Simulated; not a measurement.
Run report: Cu₈B, geometry relaxation (part 1 of 2)

Cu₈B (slab, 9 atoms in the cell), computed with DFT PBEsol, scalar-relativistic, plane waves, PAW, no spin polarisation.

The structure derives from a Materials Project entry. The input holds or restrains some coordinates. Forces given for the steps count only the free coordinates. It belongs to a series of runs on one base structure; here: B put at a hollow Cu-Cu-Cu site.

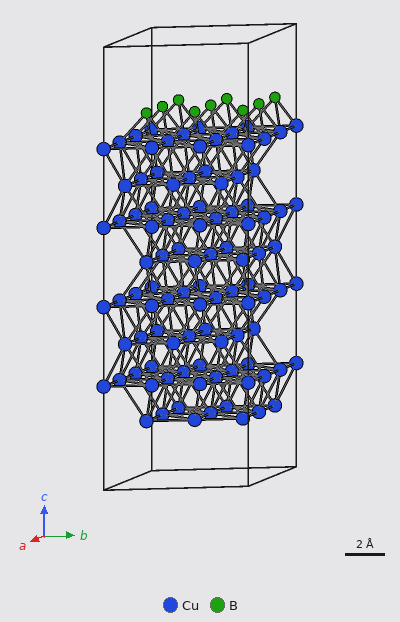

The input geometry (ball-and-stick view of the 3 × 3 repeat of the cell, with the vacuum cut short, seen slightly off an axis). An atom can appear more than once, as a periodic image.

Summary:

- outcome: converged under the restraints of the input
- electrons treated: 155
- free energy: −52859.6261 eV
- work function, top face: 5.60 eV
- work function, bottom face: 4.97 eV
- Fermi energy: 6.613 eV
- gap on the k-point mesh: none (metallic)
- final volume: 183.72 Å³
- work function (upper face): 5.60 eV
- largest force (length of the vector) at the end, held atoms and coordinates included: 0.070 eV/Å
- hardware: 2 threads of Intel Xeon @ 2.50GHz (Skylake/Cascade Lake), 189 GiB of memory available, shared host
- wall time: 2.8 min (CPU time 5.5 min)
- peak memory: 0.66 GiB

Warnings of the run: the exchange-correlation potential is rough where the density is thin.

Input file:
```yaml
crystal:
  lattice:
    - [2.5197984277, 0.0, 0.0]
    - [-1.2598992139, 2.1822094508, 0.0]
    - [0.0, 0.0, 33.4116958754]
  atoms:
    - { symbol: Cu, position: [0.3333333333, 0.6666666667, 0.2544019326] }
    - { symbol: Cu, position: [0.0, 0.0, 0.3160214835] }
    - { symbol: Cu, position: [0.6666666667, 0.3333333333, 0.3776410345] }
    - { symbol: Cu, position: [0.0, 0.0, 0.4392605854] }
    - { symbol: Cu, position: [0.3333333333, 0.6666666667, 0.5007879102] }
    - { symbol: Cu, position: [0.0, 0.0, 0.5621473593] }
    - { symbol: Cu, position: [0.6666666667, 0.3333333333, 0.6232998308] }
    - { symbol: Cu, position: [0.0, 0.0, 0.6844852588] }
    - { symbol: B, position: [0.3333333333, 0.6666666667, 0.7323726814] }
basis:
  ecutwfc: 420
kpoints:
  mp_grid: { grid: [12, 12, 1] }
hamiltonian:
  xc: pbesol
scf:
  occupations: { method: gaussian, width: 0.1 }
output:
  forces: true
  eigenvalues: true
  write_density: true
  write_potential: true
  elf: true
  volumetric_format: npy
relax:
  adjacent_minimum: "off"
  f_tol: 0.03
  max_steps: 70
  constraints: [{ sites: [0, 1, 2, 3] }]
efield:
  axis: 3
  dipole_correction: true
  ramp_width: 0.04
```

Launch command:
```bash
dft run input.yaml --threads 2 --pin off --max-ram 5120MiB --backend cpu --events-out ev --progress --plain --runs-dir out
```

What the program printed:
```
Engine: dft, x86_64-unknown-linux-gnu
Pseudopotentials: kind: paw
Pseudopotential: Cu, paw, valence charge 19, recommended cutoff 420 eV (normal), Cu.paw
Pseudopotential: B, paw, valence charge 3, recommended cutoff 420 eV (normal), B.paw
Functional definition: PBEsol
  exchange = pbesol_x
  correlation = pbesol_c
Crystal: 9 atoms, lattice volume = 183.722 Å³
Basis set: ecut = 420 eV, 3621 PW (Γ), exchange–correlation on 36×36×450 points (8 copies of the dense FFT grid, shifted against one another)
Bands: 93, of which v1, the nominal top of the filled ones, is band 78 counted from 1 (77 counted from 0)
Symmetry: 6 space group operations
Space group: P3m1 (ITA 156), of the structure as read, at distance tolerance 5.7e-5 Å
k-points: 19 of 144 (time reversal used)
Non-local potential: Cu, projectors of the file, l = 0: 3, l = 1: 2, l = 2: 3, l = 3: 1
Non-local potential: B, projectors of the file, l = 0: 2, l = 1: 2, l = 2: 1
PAW form: soft (Blöchl's): semilocal exchange-correlation on the pseudo side does not see the compensation charge
PAW frozen core: Cu, regenerated for the run's functional, and the local potential with it (the file was generated under x = pbe(κ = 0.804, μ = 0.2195149727645171), c = pbe(β = 0.06672455060314922))
PAW frozen core: B, regenerated for the run's functional, and the local potential with it (the file was generated under x = pbe(κ = 0.804, μ = 0.2195149727645171), c = pbe(β = 0.06672455060314922))
PAW one-centre angular grid: Cu, 590 points (default); XC on 64 Gauss nodes
PAW one-centre angular grid: B, 110 points (default); XC on 64 Gauss nodes
Initial density: superposition of atomic densities (neutral atoms: chi_scale 0, normalization atom), corrected by the library's trained network
Initial wavefunctions: pseudopotential atomic-orbital guess
Functional: x = pbesol(κ = 0.804, μ = 0.12345679012345678), c = pbesol(β = 0.046)
SCF iter   1: F=—  HF=-52859.678679 eV  |F-HF|=—  |Δ(HF+E_count)|=         —  Δρ=1.73e-2  dr2=2.50e0  ethr=1.77e-3  p=0.002 e·Å  D=2.31e-3 V/Å  ΔV_dip=-0.08 eV  dr2_dipole=1.79e0  V_vac-E_F(+/−)=4.83/4.91 eV  ⟨swp⟩=6.9  Hψ=7081  notcnv=0  defer=62
efield: sawtooth ramp at fractional position 0.9734 (placed from the atoms, in the widest stretch of the axis that holds none; the zero of the levels goes with the place), width 0.0400; the density the first Hamiltonian is built on has a dipole p = 0.002 e·Å; the dipole correction subtracts the counter field D = 2.31e-3 V/Å, which shifts the + side's vacuum level by -0.08 eV against the − side's; the planar-averaged density in the ramp window peaks in size at 3.4e-5 e/Å³
preconditioner: auto → LDOS  [metal: Δε(μ)=0.044 eV  Ē_g=8.713 eV  σ=0.100 eV  W_gap=0.24  n_scr=28 (ndim 8)  ℏωp=26.1 eV  f_vac=0.441  D(μ)=5.42/eV (n_scr^D=24)  β→1.0]
SCF iter   2: F=—  HF=-52860.025939 eV  |F-HF|=—  |Δ(HF+E_count)|=   3.47e-1  Δρ=3.98e-2  dr2=1.64e0  ethr=1.61e-3  p=-0.014 e·Å  D=-1.33e-2 V/Å  ΔV_dip=0.45 eV  dr2_dipole=5.77e-2  V_vac-E_F(+/−)=5.46/5.02 eV  ⟨swp⟩=2.4  Hψ=3015  notcnv=0  defer=149
SCF iter   3: F=—  HF=-52859.756223 eV  |F-HF|=—  |Δ(HF+E_count)|=   2.70e-1  Δρ=2.34e-2  dr2=6.68e-1  ethr=1.06e-3  p=-0.014 e·Å  D=-1.35e-2 V/Å  ΔV_dip=0.45 eV  dr2_dipole=1.10e-1  V_vac-E_F(+/−)=5.42/4.97 eV  ⟨swp⟩=2.2  Hψ=2076  notcnv=0  defer=155
SCF iter   4: F=—  HF=-52859.613792 eV  |F-HF|=—  |Δ(HF+E_count)|=   1.42e-1  Δρ=3.80e-3  dr2=1.90e-2  ethr=4.31e-4  p=-0.022 e·Å  D=-2.16e-2 V/Å  ΔV_dip=0.72 eV  dr2_dipole=2.25e-10  V_vac-E_F(+/−)=5.59/4.87 eV  ⟨swp⟩=2.0  Hψ=2790  notcnv=0  defer=152
SCF iter   5: F=—  HF=-52859.608669 eV  |F-HF|=—  |Δ(HF+E_count)|=   5.12e-3  Δρ=1.35e-3  dr2=6.40e-3  ethr=1.22e-5  p=-0.022 e·Å  D=-2.13e-2 V/Å  ΔV_dip=0.71 eV  dr2_dipole=1.15e-3  V_vac-E_F(+/−)=5.60/4.89 eV  ⟨swp⟩=2.9  Hψ=3515  notcnv=0  defer=152
SCF iter   6: F=—  HF=-52859.608403 eV  |F-HF|=—  |Δ(HF+E_count)|=   2.66e-4  Δρ=4.28e-4  dr2=2.51e-3  ethr=4.13e-6  p=-0.021 e·Å  D=-2.08e-2 V/Å  ΔV_dip=0.69 eV  dr2_dipole=6.72e-5  V_vac-E_F(+/−)=5.59/4.90 eV  ⟨swp⟩=1.5  Hψ=1738  notcnv=0  defer=152
SCF iter   7: F=—  HF=-52859.608725 eV  |F-HF|=—  |Δ(HF+E_count)|=   3.22e-4  Δρ=7.12e-4  dr2=1.48e-3  ethr=1.62e-6  p=-0.020 e·Å  D=-1.99e-2 V/Å  ΔV_dip=0.67 eV  dr2_dipole=2.90e-4  V_vac-E_F(+/−)=5.60/4.93 eV  ⟨swp⟩=2.0  Hψ=2393  notcnv=0  defer=153
SCF iter   8: F=—  HF=-52859.608635 eV  |F-HF|=—  |Δ(HF+E_count)|=   8.90e-5  Δρ=2.00e-4  dr2=1.21e-4  ethr=9.56e-7  p=-0.020 e·Å  D=-1.95e-2 V/Å  ΔV_dip=0.65 eV  dr2_dipole=5.27e-6  V_vac-E_F(+/−)=5.60/4.95 eV  ⟨swp⟩=2.0  Hψ=2385  notcnv=0  defer=153
SCF iter   9: F=—  HF=-52859.608626 eV  |F-HF|=—  |Δ(HF+E_count)|=   9.21e-6  Δρ=1.72e-4  dr2=8.40e-5  ethr=7.81e-8  p=-0.020 e·Å  D=-1.93e-2 V/Å  ΔV_dip=0.64 eV  dr2_dipole=4.38e-5  V_vac-E_F(+/−)=5.61/4.96 eV  ⟨swp⟩=2.7  Hψ=3023  notcnv=0  defer=153
SCF iter  10: F=—  HF=-52859.608631 eV  |F-HF|=—  |Δ(HF+E_count)|=   4.27e-6  Δρ=1.07e-4  dr2=1.59e-5  ethr=1.45e-8  p=-0.019 e·Å  D=-1.92e-2 V/Å  ΔV_dip=0.64 eV  dr2_dipole=2.48e-6  V_vac-E_F(+/−)=5.61/4.97 eV  ⟨swp⟩=20.2  Hψ=19843  notcnv=0
SCF iter  11: F=-52859.608625 eV  HF=-52859.608626 eV  |F-HF|=8.63e-7  |Δ(HF+E_count)|=   4.34e-6  Δρ=3.02e-5  dr2=2.72e-6  ethr=1.02e-8  p=-0.019 e·Å  D=-1.91e-2 V/Å  ΔV_dip=0.64 eV  dr2_dipole=7.15e-7  V_vac-E_F(+/−)=5.61/4.97 eV  ⟨swp⟩=15.0  Hψ=18308  notcnv=0
SCF 1 converged in 11 iterations: F = -52859.608625 eV  dr2 = 2.72e-6
  greatest PAW one-centre occupation: 1.000 electrons in one spin orbital (limit 2), on the Cu atom at site 0 (counted from 0), in its partial waves of l = 0
relax step   1: F+E_penalty+E_count = -52859.60862532 eV  Δ(F+E_penalty+E_count) = +0.000e0 eV  max|allowed force component| = 5.390e-1 eV/Å  Δτ_max = 0.0000 Å  (11 SCF iters, dr2 threshold 2.25e-5 eV, accepted)
Initial density: handed on by an earlier stage of this run
Initial wavefunctions: those handed on with the density
iter 1 solved again at ethr=5.28e-6 eV; its pass at ethr=3.10e-3 eV (dr2=8.18e-3 eV) is discarded
SCF iter   1: F=—  HF=-52859.619751 eV  |F-HF|=—  |Δ(HF+E_count)|=         —  Δρ=2.39e-3  dr2=7.30e-3  ethr=5.28e-6  p=-0.019 e·Å  D=-1.91e-2 V/Å  ΔV_dip=0.64 eV  dr2_dipole=2.35e-5  V_vac-E_F(+/−)=5.61/4.97 eV  ⟨swp⟩=2.5  Hψ=5250  notcnv=0  defer=149
efield: sawtooth ramp at fractional position 0.9734 (handed on by an earlier solve), width 0.0400; the density the first Hamiltonian is built on has a dipole p = -0.019 e·Å; the dipole correction subtracts the counter field D = -1.91e-2 V/Å, which shifts the + side's vacuum level by +0.64 eV against the − side's; the planar-averaged density in the ramp window peaks in size at 8.9e-6 e/Å³
preconditioner: auto → LDOS  [metal: Δε(μ)=0.033 eV  Ē_g=8.865 eV  σ=0.100 eV  W_gap=0.18  n_scr=28 (ndim 8)  ℏωp=26.1 eV  f_vac=0.440  D(μ)=5.69/eV (n_scr^D=24)  β→1.0]
SCF iter   2: F=—  HF=-52859.617815 eV  |F-HF|=—  |Δ(HF+E_count)|=   1.94e-3  Δρ=1.32e-3  dr2=2.50e-3  ethr=4.71e-6  p=-0.019 e·Å  D=-1.89e-2 V/Å  ΔV_dip=0.63 eV  dr2_dipole=1.18e-5  V_vac-E_F(+/−)=5.60/4.97 eV  ⟨swp⟩=2.0  Hψ=3158  notcnv=0  defer=149
SCF iter   3: F=—  HF=-52859.617875 eV  |F-HF|=—  |Δ(HF+E_count)|=   6.02e-5  Δρ=1.62e-3  dr2=3.36e-3  ethr=1.61e-6  p=-0.019 e·Å  D=-1.90e-2 V/Å  ΔV_dip=0.63 eV  dr2_dipole=2.99e-4  V_vac-E_F(+/−)=5.61/4.97 eV  ⟨swp⟩=2.6  Hψ=3212  notcnv=0  defer=149
SCF iter   4: F=—  HF=-52859.617375 eV  |F-HF|=—  |Δ(HF+E_count)|=   5.00e-4  Δρ=6.86e-4  dr2=6.37e-4  ethr=1.61e-6  p=-0.019 e·Å  D=-1.90e-2 V/Å  ΔV_dip=0.63 eV  dr2_dipole=6.49e-5  V_vac-E_F(+/−)=5.61/4.97 eV  ⟨swp⟩=2.1  Hψ=2287  notcnv=0  defer=149
SCF iter   5: F=—  HF=-52859.617264 eV  |F-HF|=—  |Δ(HF+E_count)|=   1.11e-4  Δρ=2.43e-4  dr2=1.03e-4  ethr=4.11e-7  p=-0.019 e·Å  D=-1.90e-2 V/Å  ΔV_dip=0.63 eV  dr2_dipole=9.74e-6  V_vac-E_F(+/−)=5.61/4.97 eV  ⟨swp⟩=2.5  Hψ=2918  notcnv=0  defer=149
SCF iter   6: F=-52859.617247 eV  HF=-52859.617253 eV  |F-HF|=5.96e-6  |Δ(HF+E_count)|=   1.11e-5  Δρ=5.68e-5  dr2=8.88e-6  ethr=1.17e-8  p=-0.019 e·Å  D=-1.90e-2 V/Å  ΔV_dip=0.63 eV  dr2_dipole=5.67e-7  V_vac-E_F(+/−)=5.61/4.97 eV  ⟨swp⟩=18.5  Hψ=18248  notcnv=0
SCF 2 converged in 6 iterations: F = -52859.617247 eV  dr2 = 8.88e-6
relax step   2: F+E_penalty+E_count = -52859.61724680 eV  Δ(F+E_penalty+E_count) = -8.621e-3 eV  max|allowed force component| = 3.833e-1 eV/Å  Δτ_max = 0.0284 Å  (6 SCF iters, dr2 threshold 1.82e-5 eV, accepted)
SCF iter   1: F=—  HF=-52859.633856 eV  |F-HF|=—  |Δ(HF+E_count)|=         —  Δρ=4.66e-3  dr2=3.72e-2  ethr=1.08e-4  p=-0.019 e·Å  D=-1.90e-2 V/Å  ΔV_dip=0.63 eV  dr2_dipole=4.29e-3  V_vac-E_F(+/−)=5.61/4.97 eV  ⟨swp⟩=3.8  Hψ=3631  notcnv=0  defer=149
efield: sawtooth ramp at fractional position 0.9734 (handed on by an earlier solve), width 0.0400; the density the first Hamiltonian is built on has a dipole p = -0.019 e·Å; the dipole correction subtracts the counter field D = -1.90e-2 V/Å, which shifts the + side's vacuum level by +0.63 eV against the − side's; the planar-averaged density in the ramp window peaks in size at 2.0e-6 e/Å³
preconditioner: auto → LDOS  [metal: Δε(μ)=0.029 eV  Ē_g=8.865 eV  σ=0.100 eV  W_gap=0.16  n_scr=28 (ndim 8)  ℏωp=26.1 eV  f_vac=0.440  D(μ)=5.69/eV (n_scr^D=24)  β→1.0]
SCF iter   2: F=—  HF=-52859.630061 eV  |F-HF|=—  |Δ(HF+E_count)|=   3.80e-3  Δρ=3.92e-3  dr2=1.57e-2  ethr=2.40e-5  p=-0.019 e·Å  D=-1.83e-2 V/Å  ΔV_dip=0.61 eV  dr2_dipole=8.30e-6  V_vac-E_F(+/−)=5.59/4.97 eV  ⟨swp⟩=2.3  Hψ=3663  notcnv=0  defer=153
SCF iter   3: F=—  HF=-52859.629462 eV  |F-HF|=—  |Δ(HF+E_count)|=   5.98e-4  Δρ=3.73e-3  dr2=1.81e-2  ethr=1.02e-5  p=-0.019 e·Å  D=-1.87e-2 V/Å  ΔV_dip=0.62 eV  dr2_dipole=1.81e-3  V_vac-E_F(+/−)=5.60/4.97 eV  ⟨swp⟩=2.9  Hψ=3503  notcnv=0  defer=153
SCF iter   4: F=—  HF=-52859.627003 eV  |F-HF|=—  |Δ(HF+E_count)|=   2.46e-3  Δρ=1.79e-3  dr2=4.12e-3  ethr=1.02e-5  p=-0.019 e·Å  D=-1.87e-2 V/Å  ΔV_dip=0.62 eV  dr2_dipole=3.89e-4  V_vac-E_F(+/−)=5.60/4.97 eV  ⟨swp⟩=2.0  Hψ=2141  notcnv=0  defer=153
SCF iter   5: F=—  HF=-52859.626133 eV  |F-HF|=—  |Δ(HF+E_count)|=   8.70e-4  Δρ=4.32e-4  dr2=3.35e-4  ethr=2.66e-6  p=-0.019 e·Å  D=-1.86e-2 V/Å  ΔV_dip=0.62 eV  dr2_dipole=5.82e-5  V_vac-E_F(+/−)=5.60/4.97 eV  ⟨swp⟩=2.1  Hψ=3014  notcnv=0  defer=149
SCF iter   6: F=—  HF=-52859.626096 eV  |F-HF|=—  |Δ(HF+E_count)|=   3.67e-5  Δρ=7.07e-5  dr2=1.15e-5  ethr=2.16e-7  p=-0.019 e·Å  D=-1.86e-2 V/Å  ΔV_dip=0.62 eV  dr2_dipole=1.50e-6  V_vac-E_F(+/−)=5.60/4.97 eV  ⟨swp⟩=2.5  Hψ=2624  notcnv=0  defer=149
SCF iter   7: F=—  HF=-52859.626104 eV  |F-HF|=—  |Δ(HF+E_count)|=   7.92e-6  Δρ=6.42e-5  dr2=9.66e-6  ethr=5.92e-9  p=-0.019 e·Å  D=-1.86e-2 V/Å  ΔV_dip=0.62 eV  dr2_dipole=2.02e-7  V_vac-E_F(+/−)=5.60/4.97 eV  ⟨swp⟩=20.1  Hψ=19753  notcnv=0
iter 8 did not close the SCF: its close was put off until two iterations running show no level that it waits for move by more than its bar (scf_convergence_deferred on its scf_iter line)
SCF iter   8: F=-52859.626102 eV  HF=-52859.626106 eV  |F-HF|=4.87e-6  |Δ(HF+E_count)|=   2.01e-6  Δρ=4.21e-5  dr2=5.23e-6  ethr=5.92e-9  p=-0.019 e·Å  D=-1.86e-2 V/Å  ΔV_dip=0.62 eV  dr2_dipole=3.71e-7  V_vac-E_F(+/−)=5.60/4.98 eV  ⟨swp⟩=13.6  Hψ=14278  notcnv=0
iter 9 did not close the SCF: its close was put off until two iterations running show no level that it waits for move by more than its bar (scf_convergence_deferred on its scf_iter line)
SCF iter   9: F=-52859.626106 eV  HF=-52859.626107 eV  |F-HF|=9.82e-7  |Δ(HF+E_count)|=   2.97e-7  Δρ=1.23e-5  dr2=1.29e-6  ethr=3.37e-9  p=-0.019 e·Å  D=-1.86e-2 V/Å  ΔV_dip=0.62 eV  dr2_dipole=1.40e-8  V_vac-E_F(+/−)=5.60/4.98 eV  ⟨swp⟩=12.3  Hψ=15077  notcnv=0
SCF iter  10: F=-52859.626107 eV  HF=-52859.626107 eV  |F-HF|=3.30e-8  |Δ(HF+E_count)|=   1.40e-7  Δρ=4.86e-6  dr2=1.03e-7  ethr=8.33e-10  p=-0.019 e·Å  D=-1.86e-2 V/Å  ΔV_dip=0.62 eV  dr2_dipole=1.90e-10  V_vac-E_F(+/−)=5.60/4.98 eV  ⟨swp⟩=11.4  Hψ=13858  notcnv=0
SCF 3 converged in 10 iterations: F = -52859.626107 eV  dr2 = 1.03e-7
relax step   3: F+E_penalty+E_count = -52859.62610688 eV  Δ(F+E_penalty+E_count) = -8.860e-3 eV  max|allowed force component| = 1.722e-2 eV/Å  Δτ_max = 0.0482 Å  (10 SCF iters, dr2 threshold 9.18e-6 eV, accepted)
iter 1 solved again at ethr=6.59e-11 eV; its pass at ethr=3.10e-3 eV (dr2=1.02e-7 eV) is discarded
SCF iter   1: F=—  HF=-52859.626102 eV  |F-HF|=—  |Δ(HF+E_count)|=         —  Δρ=4.92e-6  dr2=1.01e-7  ethr=6.59e-11  p=-0.019 e·Å  D=-1.86e-2 V/Å  ΔV_dip=0.62 eV  dr2_dipole=4.04e-10  V_vac-E_F(+/−)=5.60/4.98 eV  ⟨swp⟩=1.0  Hψ=4222  notcnv=0
efield: sawtooth ramp at fractional position 0.9734 (handed on by an earlier solve), width 0.0400; the density the first Hamiltonian is built on has a dipole p = -0.019 e·Å; the dipole correction subtracts the counter field D = -1.86e-2 V/Å, which shifts the + side's vacuum level by +0.62 eV against the − side's; the planar-averaged density in the ramp window peaks in size at 1.9e-6 e/Å³
preconditioner: auto → LDOS  [metal: Δε(μ)=0.034 eV  Ē_g=8.874 eV  σ=0.100 eV  W_gap=0.19  n_scr=28 (ndim 8)  ℏωp=26.1 eV  f_vac=0.440  D(μ)=5.65/eV (n_scr^D=24)  β→1.0]
SCF iter   2: F=-52859.626107 eV  HF=-52859.626107 eV  |F-HF|=6.35e-8  |Δ(HF+E_count)|=   5.30e-6  Δρ=6.19e-6  dr2=6.14e-8  ethr=6.45e-11  p=-0.019 e·Å  D=-1.86e-2 V/Å  ΔV_dip=0.62 eV  dr2_dipole=7.35e-9  V_vac-E_F(+/−)=5.60/4.98 eV  ⟨swp⟩=10.5  Hψ=13853  notcnv=0
SCF 4 converged in 2 iterations: F = -52859.626107 eV  dr2 = 6.14e-8
relax step   4: F+E_penalty+E_count = -52859.62610690 eV  Δ(F+E_penalty+E_count) = -2.284e-8 eV  max|allowed force component| = 1.707e-2 eV/Å  Δτ_max = 0.0000 Å  (2 SCF iters, accepted)
```

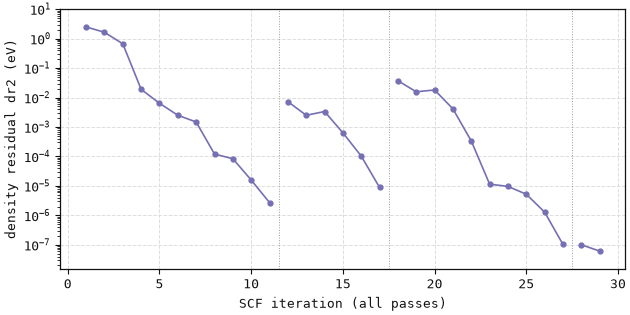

Convergence of the self-consistent field: density residual dr2 against the SCF iteration. The dotted lines part the SCF passes of the relaxation: geometry steps, rejected trials and re-solves on a re-selected basis. The passes take 11, 6, 10 and 2 iterations.

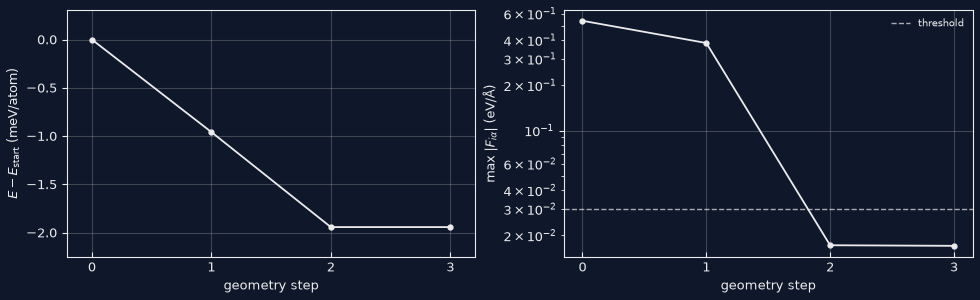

Progress of the restrained relaxation, step by step (the first geometry is step 0 here and step 1 in the log).

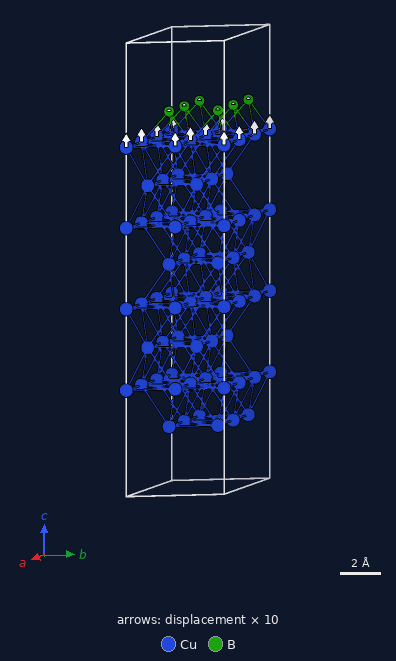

The starting structure with the displacements as white arrows, magnified 10 times (ball-and-stick view of the 3 × 2 repeat of the cell, with the vacuum cut short, seen slightly off an axis). The largest move is that of Cu8, 0.077 Å. Largest moves by element: Cu 0.077 Å, B 0.017 Å. The cell stays as it was. Among the contacts that change: Cu7–Cu8 2.509 → 2.562 Å, Cu8–B9 2.163 → 2.119 Å, Cu6–Cu7 2.508 → 2.514 Å, Cu5–Cu6 2.514 → 2.519 Å. After 3 geometry steps the energy has fallen by 1.9 meV per atom. Largest force component: 0.54 eV/Å at the start, 0.017 eV/Å at the end. (Atoms are counted from 1 in the order of the input.)
